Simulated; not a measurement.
**CH3AlBrF: reading failed and doubtful runs**

Aim: try 3 inputs for CH3AlBrF as typed, read how each ends, and find what has to change.

The runs use an electronic-structure code, Gaussian basis; the settings change from run to run.

## 1. The geometry

An earlier PBE0-D4/def2-TZVP relaxation fixed the geometry.

7 atoms, charge 0, spin multiplicity 1.

Atoms are counted from 1 here; the program's logs count them from 0.

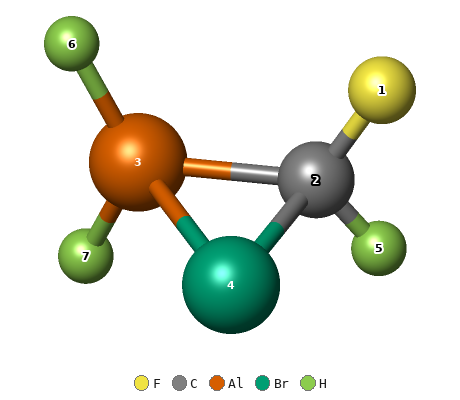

The geometry (fluorine yellow, carbon grey, aluminium orange, bromine teal, hydrogen green); atoms are numbered from 1 in the order of the file.

## 2. Attempt 1

in.yaml reads:

```yaml
crystal:
  periodic: [false, false, false]
  atoms:
    - {symbol: F, position_ang: [-1.209853, -1.600704, 0.231911]}
    - {symbol: C, position_ang: [-0.300568, -0.824577, -0.369802]}
    - {symbol: Al, position_ang: [0.670591, 0.629206, 0.573090]}
    - {symbol: Br, position_ang: [-1.265953, 0.908290, -1.073975]}
    - {symbol: H, position_ang: [-0.009697, -1.282260, -1.316803]}
    - {symbol: H, position_ang: [0.178201, 0.972712, 2.031781]}
    - {symbol: H, position_ang: [1.998479, 1.129333, -0.121802]}
basis:
  gaussian: {orbitals: def2-TZVPD, final_grid: {core_spheres: 1, valence_spheres: 1, degree: 5}}
hamiltonian: {xc: {name: r2SCAN}}
output: {forces: true}
```

The run is started by

```console
dft run in.yaml --threads 2 --pin off --events-out ev --progress --plain --max-ram 4352MiB
```

The log of the run, shortened:

```text
Functional definition: r2SCAN
  name "r2SCAN"
  cite "Furness, Kaplan, Ning, Perdew & Sun, J. Phys. Chem. Lett. 11, 8208 (2020) doi:10.1021/acs.jpclett.0c02405"
  cite "Furness, Kaplan, Ning, Perdew & Sun, J. Phys. Chem. Lett. 11, 9248 (2020) doi:10.1021/acs.jpclett.0c03077"
  parent r2scan
[...]
1208 factors; their error is unknown
[...]
mean field -80454.25593937 eV, -2956.6393719186 hartree, gradient 1.8e-5 eV, S^2 0.000000; 0 other end points of the search recorded, 0 dependent functions left out
[...]
reference -80454.25596574 eV, -2956.6393728877 hartree; 33, 33 occupied and 171, 171 virtual orbitals, 1208 factors
Total energy: -80454.25596574 eV, -2956.6393728877 hartree
Atom 0 at    -1.209853    -1.600704     0.231911 Å, force     1.333164     3.147291    -3.185102 eV/Å
Atom 1 at    -0.300568    -0.824577    -0.369802 Å, force     2.241434    -0.302171     0.666583 eV/Å
Atom 2 at     0.670591     0.629206     0.573090 Å, force    -0.182615    -2.534869    -2.349426 eV/Å
Atom 3 at    -1.265953     0.908290    -1.073975 Å, force    -0.776227    -2.991573     0.368455 eV/Å
Atom 4 at    -0.009697    -1.282260    -1.316803 Å, force    -2.608979     2.996302     4.541626 eV/Å
Atom 5 at     0.178201     0.972712     2.031781 Å, force    -0.574646    -0.501960    -0.508229 eV/Å
Atom 6 at     1.998479     1.129333    -0.121802 Å, force     0.567870     0.186979     0.466093 eV/Å
Dipole moment:     0.061081    -0.171419    -0.198703 e Å
```

It took 8 s on 2 threads of Arm Neoverse V1, shared host; peak memory 0.45 GiB.

**Diagnosis.** The run converged, but a converged run isn't a right one. The integration grid is far too coarse. Its energy carries the error of the grid. Fix: drop final_grid and take the default grid.

## 3. Attempt 2

in.yaml reads:

```yaml
crystal:
  periodic: [false, false, false]
  atoms:
    - {symbol: F, position_ang: [-1.209853, -1.600704, 0.231911]}
    - {symbol: C, position_ang: [-0.300568, -0.824577, -0.369802]}
    - {symbol: Al, position_ang: [0.670591, 0.629206, 0.573090]}
    - {symbol: Br, position_ang: [-1.265953, 0.908290, -1.073975]}
    - {symbol: H, position_ang: [-0.009697, -1.282260, -1.316803]}
    - {symbol: H, position_ang: [0.178201, 0.972712, 2.031781]}
    - {symbol: H, position_ang: [1.998479, 1.129333, -0.121802]}
basis:
  gaussian: {orbitals: def2-mTZVPP}
total_charge: 1
magnetization: {spin_polarized: true, initial_magnetization: 2}
hamiltonian: {xc: {name: SVWN5}}
```

Same command.

The log of the run:

```text
Error: a molecule whose nuclei and cores have a total charge of 66 cannot have a net charge of 1 together with 2 unpaired electrons
```

Run time: 0.05 s. Hardware: 2 threads of Arm Neoverse V1, shared host.

What is wrong: The program refused the input. The number of unpaired electrons doesn't fit the electron count. To mend it, make charge and initial_magnetization agree: an even electron count takes an even number of unpaired electrons.

## 4. Attempt 3

in.yaml reads:

```yaml
crystal:
  periodic: [false, false, false]
  atoms:
    - {symbol: D, position_ang: [-1.209853, -1.600704, 0.231911]}
    - {symbol: C, position_ang: [-0.300568, -0.824577, -0.369802]}
    - {symbol: Al, position_ang: [0.670591, 0.629206, 0.573090]}
    - {symbol: Br, position_ang: [-1.265953, 0.908290, -1.073975]}
    - {symbol: H, position_ang: [-0.009697, -1.282260, -1.316803]}
    - {symbol: H, position_ang: [0.178201, 0.972712, 2.031781]}
    - {symbol: H, position_ang: [1.998479, 1.129333, -0.121802]}
basis:
  gaussian: {orbitals: cc-pVTZ}
total_charge: 1
magnetization: {spin_polarized: true, initial_magnetization: 1}
hamiltonian: {xc: {name: wB97M-V}}
accuracy: high
output: {forces: true}
```

Launched as before.

The log of the run:

```text
Error: YAML parse error: error: line 4 column 16: `D` is not an element symbol (H … Og, case-exact)
 --> <input>:4:16
  |
2 |   periodic: [false, false, false]
3 |   atoms:
4 |     - {symbol: D, position_ang: [-1.209853, -1.600704, 0.231911]}
  |                ^ `D` is not an element symbol (H … Og, case-exact)
5 |     - {symbol: C, position_ang: [-0.300568, -0.824577, -0.369802]}
6 |     - {symbol: Al, position_ang: [0.670591, 0.629206, 0.573090]}
  |
```

Run time: 0.05 s. Hardware: 2 threads of Arm Neoverse V1, shared host.

**Diagnosis.** The program refused the input. An element symbol is wrong. It also asks for charge 1 and multiplicity 2, another species or state than the molecule above. Fix: correct the symbol, and set charge and spin to those of the species named.

## 5. Summary

```
attempt              level      ended                                                            cause    time
      1  r2SCAN/def2-TZVPD  converged                           the integration grid is far too coarse     8 s
      2  SVWN5/def2-mTZVPP    refused  the number of unpaired electrons doesn't fit the electron count  0.05 s
      3    wB97M-V/cc-pVTZ    refused                                       an element symbol is wrong  0.05 s
```

**Reading.** 1 converged, 2 refused. A refusal costs next to no computing time. The dangerous case is the input that converges on a wrong geometry, charge, spin, basis or grid: often only a look at the input shows it.
